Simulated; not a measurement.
The calculation's input:

```
crystal:
  lattice:
    - [4.0911015028, 0.0, 0.0]
    - [-2.0455507514, 3.5429978309, 0.0]
    - [0.0, 0.0, 4.7628]
  atoms:
    - { symbol: Ca, position: [0.3333333333, 0.6666666667, 0.0] }
    - { symbol: Ga, position: [0.0, 0.0, 0.5568] }
    - { symbol: Si, position: [0.6666666667, 0.3333333333, 0.4337] }
    - { symbol: H, position: [0.0, 0.0, 0.925] }
basis:
  ecutwfc: 520.0
kpoints:
  mp_grid: { grid: [12, 12, 8] }
hamiltonian:
  xc: pbesol
  pseudopotentials: { kind: paw }
scf:
  occupations: { method: gaussian, width: 0.01 }
output:
  forces: true
  stress: true
  eigenvalues: true
  write_density: true
  write_potential: true
  elf: true
  volumetric_format: npy
relax:
  adjacent_minimum: "off"
  f_tol: 0.005
  max_steps: 80
  cell: { stress_tol: 0.05 }
```

Command:

```sh
dft run input.yaml --threads 1 --pin off --max-ram 2048MiB --backend cpu --events-out ev --progress --plain --runs-dir out
```

Below, planes, directions and counts refer to the conventional cell (a = 4.05 Å, b = 4.05 Å, c = 4.63 Å, α = 90.00°, β = 90.00°, γ = 120.00°).

The fields are those of the relaxed geometry.

Space group P3m1.

Level of theory: DFT PBEsol, scalar-relativistic, plane waves, PAW.

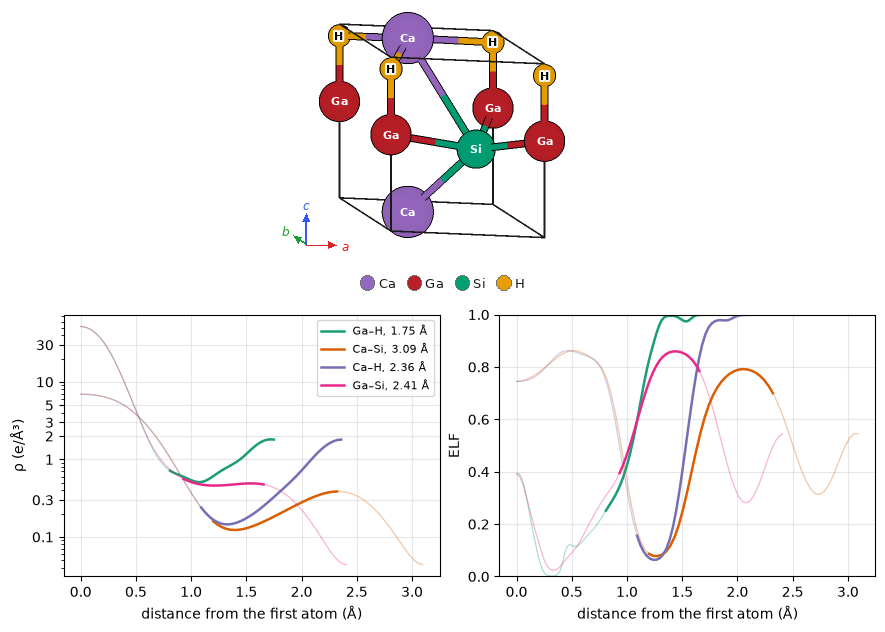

CaGaSiH. Valence pseudo-density and electron localisation function along straight lines between neighbouring atoms. Thin, pale parts lie inside the atomic spheres. The structure is drawn too.

The density is the valence pseudo-density of a PAW calculation; it isn't the true density close to the nuclei.

What can be read from the curves?

Answer. Ga–H (1.75 Å): the density is about 0.64 e/Å³ at the midpoint; the ELF climbs to about 1 towards the hydrogen.
Ca–Si (3.09 Å): ρ is about 0.14 e/Å³ halfway; the ELF peaks at about 0.80 in the valence shell of Si, 1.0 Å from its nucleus, and drops to about 0.10 between the two atoms.
Ca–H (2.36 Å): the density is about 0.18 e/Å³ at the midpoint; the ELF climbs to about 1 towards the hydrogen.
Ga–Si (2.41 Å): ρ at the midpoint is about 0.46 e/Å³; the ELF peaks at about 0.85 between the atoms.

Run time: the PBEsol cell relaxation behind this (4 atoms in its input) took 7.3 min on one thread of Arm Neoverse N1, with a peak memory of 0.55 GiB. The host was shared, and the program was a development build.
